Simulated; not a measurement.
## H2: single-point calculation

The run: single-point calculation of H2. Method and program: RKS PBE0-D4/def2-TZVPP.

The geometry comes from this level: PBE0-D4/def2-TZVP.

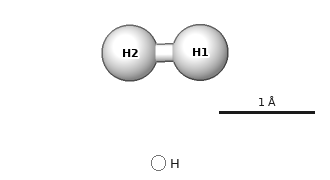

**Figure 1.** The structure as given in the input (ball-and-stick view, seen on its broad side; atoms are numbered from 1 in the order of the input).

### Results in brief

```json
{"quantity": "outcome", "value": "converged"}
{"quantity": "total energy", "value": "−31.7977 eV"}
{"quantity": "mean-field energy", "value": "−31.7961 eV"}
{"quantity": "dispersion energy", "value": "−0.0016 eV"}
{"quantity": "SCF solution under orbital rotations", "value": "stable"}
{"quantity": "HOMO", "value": "−11.97 eV"}
{"quantity": "LUMO", "value": "1.98 eV"}
{"quantity": "hardware", "value": "8 threads of Intel Xeon, 31 GiB of memory available, shared host"}
{"quantity": "peak memory", "value": "0.51 GiB"}
```

### Input
```yaml
crystal:
  periodic: [false, false, false]
  atoms:
    - {symbol: H, position_ang: [-0.014035, 2.541000, 0.747802]}
    - {symbol: H, position_ang: [0.564909, 2.106259, 0.567213]}
basis:
  gaussian: {orbitals: def2-TZVPP}
hamiltonian: {xc: pbe0, dispersion: d4}
output: {orbitals: {seedname: orbitals}}
```

Launch command:
```bash
dft run in.yaml --threads 8 --pin off --events-out ev --progress --plain --max-ram 19148MiB
```

### What the program printed
```
Functional definition: PBE0
  name "PBE0"
  cite "Adamo & Barone, J. Chem. Phys. 110, 6158 (1999) doi:10.1063/1.478522"
  cite "Perdew, Burke & Ernzerhof, Phys. Rev. Lett. 77, 3865 (1996) doi:10.1103/PhysRevLett.77.3865"
  parent pbe
  parameter a = 0.25
  parameter kappa = 0.804
  parameter beta = 0.06672455060314922
  exchange = (1 - a)*pbe_x(kappa = kappa, mu = beta*pi^2/3) + a*exact_x
  correlation = pbe_c(beta = beta)
118 factors; their error is unknown
mean field evaluation 1: about -31.7065 eV, gradient 5.4e0 eV
mean field evaluation 2: about -31.7951 eV, gradient 8.1e-1 eV
mean field evaluation 4: about -31.7961 eV, gradient 1.1e-1 eV
mean field evaluation 8: about -31.7961 eV, gradient 5.5e-5 eV
mean field -31.79610698 eV, -1.1684853795 hartree, gradient 5.5e-5 eV, S^2 0.000000; 0 other end points of the search recorded, 0 dependent functions left out
reference -31.79612298 eV, -1.1684859672 hartree; 1, 1 occupied and 27, 27 virtual orbitals, 118 factors
Total energy: -31.79772954 eV, -1.1685450072 hartree
```

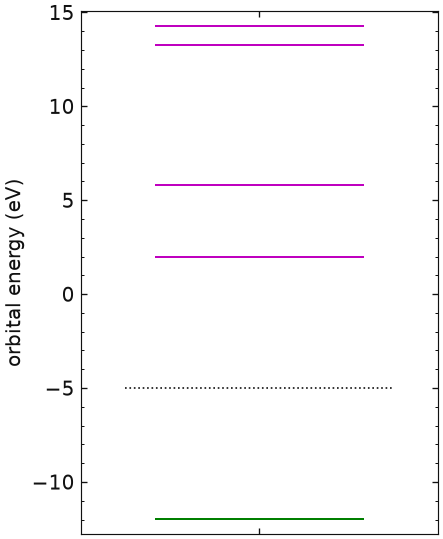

**Figure 2.** Orbital energies near the frontier; the dotted line parts filled from empty levels, and levels within 0.02 eV of each other stand side by side. Highest filled −11.97 eV, lowest empty 1.98 eV, 13.95 eV apart.

The PBE0-D4/def2-TZVPP run behind this (2 atoms in its input) took 0.05 s (wall time) on 8 threads of Intel Xeon 6975P-C. The machine was shared, and the program was a development build.
